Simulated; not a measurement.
# Angle-resolved view of the (001) face of hcp Re (6-atom slab), part 2 of 3

How far below the vacuum do the levels of the (001) face of hcp Re (6-atom slab) lie, and where along the normal do they sit? Spin–orbit coupling is left out of the bands unless a step names it.

DFT, PBEsol, plane-wave PAW, scalar-relativistic; PAW set soft_1.

So far, work function, upper face (eV): step 3 (relaxing the atoms) 5.00.

## (4) Bands by layer

The main run: bands along the zone's path, each state's share in the top and middle regions, the DOS and the planar potential.

Input file input.yaml:

```yaml
crystal:
  lattice:
    - [2.7608, 0.0, 0.0]
    - [-1.3804, 2.3909229348, 0.0]
    - [0.0, 0.0, 25.1455]
  atoms:
    - { symbol: Re, position: [0.3333333333, 0.6666666667, 0.7178742666] }
    - { symbol: Re, position: [0.6666666667, 0.3333333333, 0.6350207953] }
    - { symbol: Re, position: [0.3333333333, 0.6666666667, 0.544324034] }
    - { symbol: Re, position: [0.6666666667, 0.3333333333, 0.455675966] }
    - { symbol: Re, position: [0.3333333333, 0.6666666667, 0.3649792047] }
    - { symbol: Re, position: [0.6666666667, 0.3333333333, 0.2821257334] }
kpoints:
  mp_grid: { grid: [18, 18, 1] }
scf:
  occupations: { method: fermi_dirac, width: 0.05 }
  n_extra_bands: 8
hamiltonian:
  xc: pbesol
  pseudopotentials: { kind: paw, paw: { folder: soft_1 }, xc_functional: pbe }
output:
  forces: true
  write_potential: true
  volumetric_format: []
  dos:
    projected: true
    de: 0.05
    e_range: [-30, 12]
    method: { smearing: { sigma: 0.15, scheme: gaussian } }
  eigenstates:
    kpoints:
      - [0.33333333, 0.33333333, 0.0]
      - [0.31666667, 0.31666667, 0.0]
      - [0.3, 0.3, 0.0]
      - [0.28333333, 0.28333333, 0.0]
      - [0.26666667, 0.26666667, 0.0]
      - [0.25, 0.25, 0.0]
      # [... 40 more points ...]
      - [0.36666667, 0.26666667, 0.0]
      - [0.35, 0.3, 0.0]
    e_range: [-8.0, 4.0]
    unfold:
      supercell_matrix: [[1, 0, 0], [0, 1, 0], [0, 0, 1]]
      layers:
        axis: 3
        edges: [0.123052, 0.410328, 0.410428, 0.589572, 0.589672, 0.876948]
```

Started as:

```
> dft run input.yaml --threads 4 --pin off --max-ram 14336MiB --backend cpu --events-out ev --progress --plain --runs-dir out
```

Numbers of over 12 decimals in the logs are rounded to 6 here.

The program printed:

```text
[...]
Crystal: 6 atoms, lattice volume = 165.982 Å³
Basis set: ecut = 420 eV, 3235 PW (Γ), exchange–correlation on 40×40×360 points (8 copies of the dense FFT grid, shifted against one another)
Bands: 53, of which v1, the nominal top of the filled ones, is band 45 counted from 1 (44 counted from 0)
Symmetry: 12 space group operations
[...]
k-points: 37 of 324
[...]
SCF iter   1: F=—  HF=-64430.326983 eV  |F-HF|=—  |Δ(HF+E_count)|=         —  Δρ=5.03e-2  dr2=2.26e1  ethr=3.10e-3  ⟨swp⟩=9.2  Hψ=9538  notcnv=0  defer=3
[...]
SCF iter   9: F=-64427.791574 eV  HF=-64427.791574 eV  |F-HF|=5.72e-9  |Δ(HF+E_count)|=   3.53e-7  Δρ=4.62e-6  dr2=5.75e-8  ethr=1.11e-10  ⟨swp⟩=16.3  Hψ=19291  notcnv=0
SCF 1 converged in 9 iterations: F = -64427.791574 eV  dr2 = 5.75e-8
[...]
SCF converged after 9 iterations
Free energy (F): -64427.791574 eV
[...]
Internal energy: -64427.758986 eV  (E = F + TS)
E sigma→0 (E₀):  -64427.775280 eV
Entropy (-TS):   -0.032588 eV (-5.431 meV/atom)
Fermi energy:    10.396660 eV
[...]
--- Forces (eV/Å), atoms counted from 1 ---
  atom   1  Re     0.00000000     0.00000000     0.02680933
  atom   2  Re     0.00000000    -0.00000000    -0.02032720
  atom   3  Re    -0.00000000     0.00000000    -0.79175645
  atom   4  Re     0.00000000    -0.00000000     0.79175645
  atom   5  Re     0.00000000     0.00000000     0.02032720
  atom   6  Re    -0.00000000    -0.00000000    -0.02680933
  max |Σ_I F_I| component: 2.43e-17 eV/Å
--- Band table (eV; the first three rows and the last of 37) ---
  k-point 0: bands = [... 41 lower, 8.9709, 9.1986, 9.2971, 9.2971, 9.5343, 9.5343, 10.6939, 10.9879, ... 4 higher]
  k-point 1: bands = [... 41 lower, 9.0587, 9.2080, 9.3896, 9.3931, 9.5310, 9.6327, 10.5465, 10.7464, ... 4 higher]
  k-point 2: bands = [... 41 lower, 9.1358, 9.3050, 9.4796, 9.6120, 9.6475, 9.9141, 10.0632, 10.2186, ... 4 higher]
  k-point 36: bands = [... 41 lower, 8.8568, 8.8568, 10.3085, 10.3331, 11.1025, 12.3287, 12.9135, 12.9135, ... 4 higher]
```

It took 56 s on 4 threads of Intel Xeon at 2.50GHz (Skylake/Cascade Lake), shared host; peak memory 0.71 GiB; 2 min of CPU time.

This step gave:

| Quantity | Value |
| --- | --- |
| free energy | -64427.7916 eV |
| energy at zero smearing | -64427.7753 eV |
| smearing term TS | 0.03259 eV |
| Fermi energy | 10.40 eV |
| zero of energy | Fermi level |
| share of occupied states in no projected shell | 0.021 of the occupied states in the window |
| DOS at the Fermi level | 4.175 states/eV/cell |
| work function, upper face | 5.014 eV |
| work function, lower face | 5.014 eV |

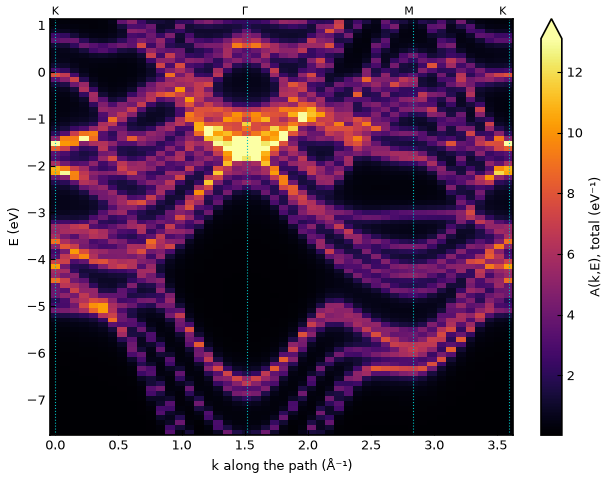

A(k,E), total over k along the path and E. Zero: Fermi level.

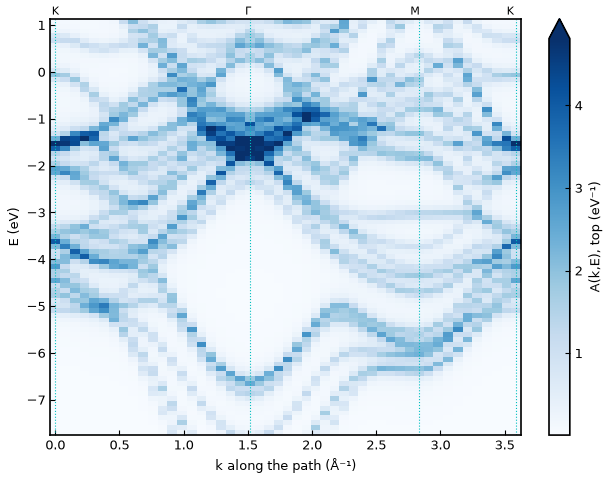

A(k,E), top over k along the path and E. Zero: Fermi level.

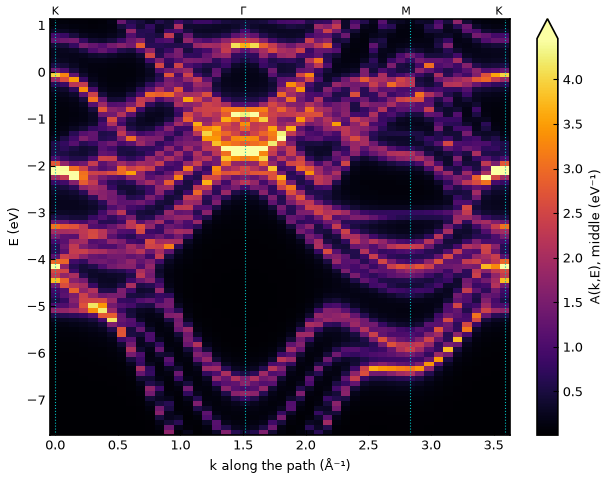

A(k,E), middle over k along the path and E. Zero: Fermi level.

Peaks of A(k,E) at the labelled points: for each region the eleven nearest the zero at most, each over 6 % of that point's highest, and the highest may be left out; weight and spread sum the levels within three half widths or 0.3 eV, so near peaks share levels. Peaks of the spectral function, the first 40 of 74 rows:

```tsv
point	weight on	E (eV)	A (1/eV)	weight near the peak	rms spread of levels (eV)
K	total	-3.48	6.395	4	0.143
K	total	-3.3	5.429	2	0.084
K	total	-2.14	10.81	4	0.063
K	total	-2.04	10.93	4	0.063
K	total	-1.54	15.65	4	0.015
K	total	-0.08	7.908	2	0.012
K	total	0.7	4.133	1	0
K	top	-4.16	2.835	1.381	0.162
K	top	-3.64	4.228	1.296	0.078
K	top	-2.14	2.64	0.95	0.063
K	top	-2.04	2.718	0.95	0.063
K	top	-1.54	7.531	1.949	0.015
K	top	-0.08	1.902	0.479	0.011
K	top	0.7	1.319	0.319	0
K	middle	-4.44	3.946	1.943	0.169
K	middle	-4.16	4.7	2.235	0.158
K	middle	-3.46	2.009	1.085	0.107
K	middle	-3.3	3.075	1.004	0.078
K	middle	-2.14	5.531	2.098	0.063
K	middle	-2.04	5.495	2.098	0.063
K	middle	-1.56	0.62	0.102	0.015
K	middle	-0.08	4.105	1.042	0.011
K	middle	0.7	1.495	0.361	0
Γ	total	-6.62	8.068	3	0.125
Γ	total	-2.36	4.94	2	0.13
Γ	total	-2.1	5.882	4	0.228
Γ	total	-1.7	20.59	10	0.145
Γ	total	-1.46	16.41	9	0.166
Γ	total	-1.1	11.59	5	0.137
Γ	total	-0.86	9.534	4	0.119
Γ	total	0.3	4.838	3	0.139
Γ	total	0.6	8.843	3	0.105
Γ	total	0.8	5.323	3	0.105
Γ	top	-6.62	2.973	1.032	0.118
Γ	top	-2.36	1.358	0.43	0.125
Γ	top	-2.08	1.296	1.24	0.228
Γ	top	-1.7	6.845	3.723	0.149
Γ	top	-1.48	6.535	3.212	0.157
Γ	top	-1.1	4.156	1.48	0.125
Γ	top	-0.86	2.23	1.18	0.113
```

The DOS has structure finer than the step of the table below, so its rows give means over 1 eV, whole bins alone (the curve runs from -11.4 to 0.825 eV). Peaks (eV: height): total -5.3: 7.07, -3.8: 6.88, -3.1: 6.92, -1.3: 11.2; Re 5d -5.2: 5.81, -3.8: 6.43, -3.1: 6.16, -1.4: 10.2; Re 6s -8.1: 0.607, -7.5: 0.903, -6.1: 1.54, -0.9: 0.628; Re 6p* -3.1: 0.230, -0.9: 0.427, -0.3: 0.504.

* holds the states left over by the projection beside any projected weight of its own. The DOS by E, zero at the Fermi level; means over each step; values in states/eV/cell:

```tsv
E (eV)	total	Re 5d	Re 6s	Re 6p*
-10	0.0190	2.6e-5	0.0189	1.4e-4
-9	0.271	0.00322	0.263	0.00471
-8	0.498	0.0281	0.456	0.0143
-7	1.06	0.252	0.779	0.0312
-6	4.23	2.88	1.28	0.0688
-5	5.49	4.61	0.783	0.0967
-4	5.71	5.25	0.317	0.140
-3	5.12	4.59	0.373	0.150
-2	6.91	6.35	0.363	0.198
-1	9.43	8.50	0.551	0.378
0	5.16	4.40	0.371	0.391
```

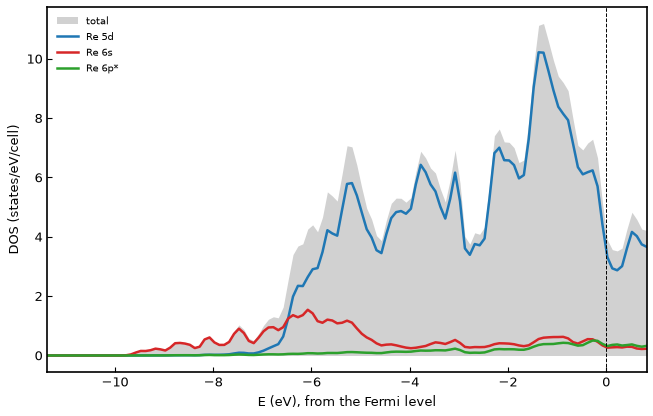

DOS, plotted against E.

This run's widths, added to any smearing of the DOS itself: Gaussian 0.45 eV, Lorentzian 0.2 eV plus 0.08 an eV of depth. Table of intensity by binding energy, zero at the Fermi level; values in % of the maximum within 13 eV:

```tsv
binding energy (eV)	21.2 eV	150 eV	1486.7 eV	5414.7 eV
-1	3.23	3.23	3.26	3.29
0	35.9	35.7	36.3	36.5
1	96.4	96.3	96.6	96.7
2	74.2	73.0	74.8	74.9
3	56.7	56.0	57.5	57.8
4	57.4	56.6	58.3	58.6
5	49.5	50.8	50.9	52.1
6	30.7	34.1	32.6	34.7
7	8.18	11.2	9.41	11.0
8	2.76	4.78	3.50	4.48
9	1.40	2.51	1.80	2.35
10	0.868	1.21	1.00	1.18
11	0.606	0.733	0.660	0.728
```

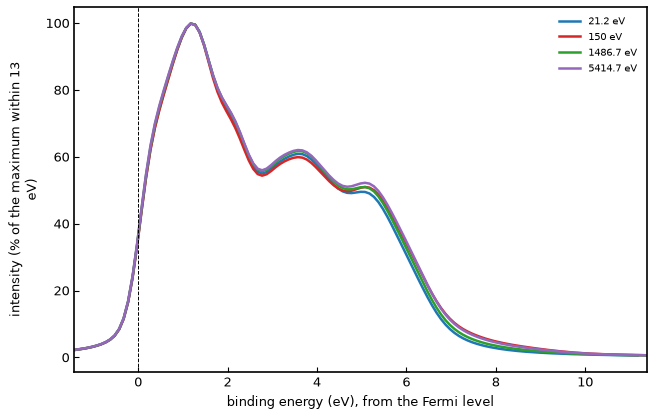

Intensity against binding energy.

Maxima picked by a test of local sharpness, so broad peaks and shoulders can be missing; peaks within 0.45 eV of a curve's cut are left out. Valence peaks, by row:

```tsv
photon energy (eV)	binding energy (eV)	height (% of the maximum within 13 eV)	main shell	its share (%)
21.2	5	49.56	Re 5d	99.76
21.2	3.6	60.92	Re 5d	99.83
21.2	1.2	100	Re 5d	99.8
150	5.1	50.99	Re 5d	91.62
150	3.6	59.92	Re 5d	96.19
150	1.2	100	Re 5d	96.64
1487	5.05	50.98	Re 5d	97.28
1487	3.6	61.78	Re 5d	98.76
1487	1.2	100	Re 5d	98.87
5415	5.1	52.23	Re 5d	93.65
5415	3.6	62.06	Re 5d	97.17
5415	1.2	100	Re 5d	97.44
```

The planar mean, electrostatic potential oscillates, so the rows of the table below give means over windows of 2.24 Å about each position, cut where the curve ends. Its maxima inside the range that stand out by 2 % of the span (Å: eV): 8.1: -3.59, 10.3: -1.60, 12.6: -1.88, 14.8: -1.60, 17.0: -3.59. Its minima: 7.1: -25.0, 9.2: -25.2, 11.5: -25.2, 13.7: -25.2, 15.9: -25.2, 18.0: -25.0.

From the Fermi level. Planar mean, electrostatic potential against z; means over each step:

```tsv
z (Å)	planar mean, electrostatic potential (eV)
1.12	5.01
3.36	5.00
5.60	-0.144
7.84	-15.2
10.08	-13.2
12.32	-13.7
14.56	-13.2
16.80	-15.4
19.04	-6.50
21.28	4.95
23.52	5.01
```

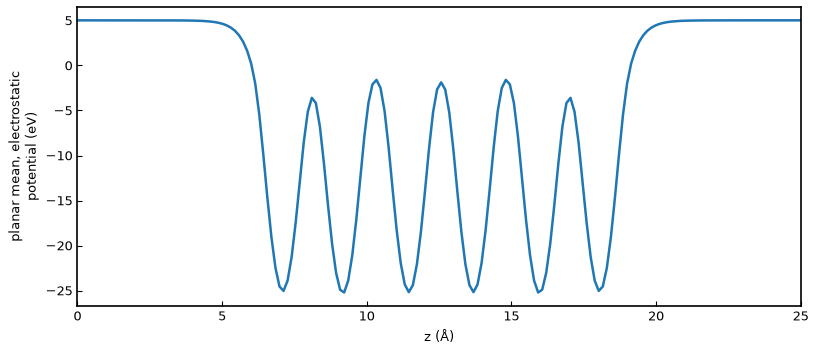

Planar mean, electrostatic potential against z.

Shapes are the site's partial DOS without matrix elements, which overweights lines from ligand s bands. Table of intensity, Re L-beta5 by emission energy less the core level's binding energy, zero at the Fermi level; read off at these points:

```tsv
emission energy less the core level's binding energy (eV)	intensity, Re L-beta5 (% of the unpolarised maximum)
-11.00	14.4
-10.50	16.4
-10.00	18.7
-9.50	21.5
-9.00	25.0
-8.50	29.1
-8.00	34.2
-7.50	40.1
-7.00	47.0
-6.50	54.6
-6.00	62.6
-5.50	70.5
-5.00	77.9
-4.50	84.5
-4.00	90.1
-3.50	94.6
-3.00	97.9
-2.50	99.7
-2.28	100.0
-2.00	99.7
-1.50	97.3
-1.00	92.1
-0.50	84.3
0.00	74.5
0.50	64.1
1.00	54.1
```

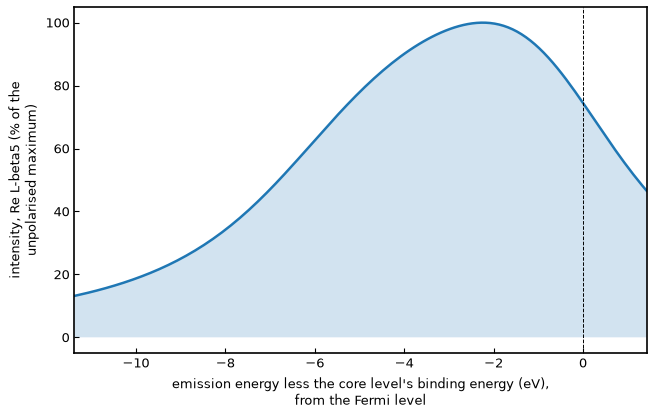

Intensity, Re L-beta5 against emission energy less the core level's binding energy.

Window up to 0.8 eV. Shell moments, by row:

```tsv
element	shell	occupied states an atom	centre of occupied part (eV)	rms width of occupied part (eV)	centre up to the window's top (eV)	rms width up to the window's top (eV)
Re	6s	0.9022	-4.986	2.431	-4.766	2.61
Re	6p*	0.2162	-2.388	1.981	-1.863	2.1
Re	5d	5.879	-2.81	1.801	-2.55	1.943
```

Recipe: projected DOS times atomic cross section and asymmetry factor (unpolarised light, 45° from the beam), occupied states only, Fermi edge at 77 K, a Lorentzian width of 0.2 eV growing by 0.08 eV per eV of binding energy, and a resolution of 0.45 eV. Each atom is damped by exp[−depth/(λ cos θ)], θ = 0° from the normal, λ from the universal curve. Curves are cut 10 eV under the photon energy, above any shell that the free atom's threshold puts out of reach, or at the lower edge of the window: 11.2 eV at 21.2 eV, 11.4 eV at 150 eV, 11.4 eV at 1486.7 eV and 11.4 eV at 5414.7 eV. A star in tables and legends marks shells that hold the states left over by the projection (2.1 % of the filled ones), a stand-in for orbitals that the files don't project on. Matrix elements of the solid and inelastic losses aren't modelled, nor non-dipole terms, which matter above 3 keV.

Share of each shell in the spectrum's area (%), by photon energy:

```tsv
shell	21.2 eV	150 eV	1486.7 eV	5414.7 eV
Re 6s	0.1	6.3	2.1	4.9
Re 5d	99.7	93.1	97.7	94.7
```

Cross sections used, in Mb an electron:

```tsv
shell	21.2 eV	150 eV	1486.7 eV	5414.7 eV
Re 6s	0.043	0.0063	2.6e-4	2.8e-5
Re 5d	5.4	0.014	0.0017	7.6e-5
```

Regions along c: top from 14.8 to 22.1 Å, middle from 10.3 to 14.8 Å.

States with weight above 0.08 nearest the zero at K of the zone, within the window kept, -7.9 to 1.1 eV (levels that the program groups as degenerate share a row):

```tsv
E (eV)	weight, total	weight, top	weight, middle
-3.46	1.00	0.34	0.33
-3.30	1.00	0.16	0.68
-2.15	2.00	0.47	1.06
-2.03	2.00	0.48	1.04
-1.58	1.00	0.47	0.05
-1.55	1.00	0.48	0.04
-1.54	2.00	1.00	0.01
-0.09	1.00	0.15	0.71
-0.06	1.00	0.33	0.33
0.71	1.00	0.32	0.36
```

States with weight above 0.08 nearest the zero at Γ of the zone, within the window kept, -7.9 to 1.1 eV (levels that the program groups as degenerate share a row):

```tsv
E (eV)	weight, total	weight, top	weight, middle
-1.69	2.00	0.29	1.42
-1.50	1.00	0.49	0.02
-1.49	1.00	0.41	0.17
-1.43	2.00	0.76	0.49
-1.20	1.00	0.30	0.40
-1.10	2.00	0.77	0.47
-0.86	2.00	0.41	1.17
0.30	1.00	0.46	0.07
0.59	2.00	0.50	0.99
0.81	1.00	0.39	0.22
```

States with weight above 0.08 nearest the zero at M of the zone, within the window kept, -7.9 to 1.1 eV (levels that the program groups as degenerate share a row):

```tsv
E (eV)	weight, total	weight, top	weight, middle
-3.73	1.00	0.22	0.57
-3.03	1.00	0.40	0.21
-1.85	1.00	0.38	0.25
-1.75	1.00	0.28	0.44
-1.32	1.00	0.45	0.10
-0.78	1.00	0.40	0.20
-0.59	1.00	0.21	0.57
-0.25	1.00	0.26	0.48
-0.13	1.00	0.34	0.33
0.34	1.00	0.33	0.34
```

The largest force component on a free atom is 0.027 eV/Å, so the atoms are at rest for these settings too. At the Fermi level the DOS is 4.18 states/eV a cell, and on the broadened curves Re 5d holds 85 % of the total there.

[end of part 2 of 3]

[Logs are printed without paths, hosts, clocks, repeated set-up lines and the standing remarks that a program may print on its own settings, such as how far it seeks lower states.]

[Hosts, paths, dates, database ids (printed as entryN), source tags and the programs' standing remarks are cut or masked in the printed files.]

[Maps of the electrostatic potential energy from the program leave out the sawtooth potential of an applied field or a dipole correction, so their vacuum need not be flat; work functions include it.]
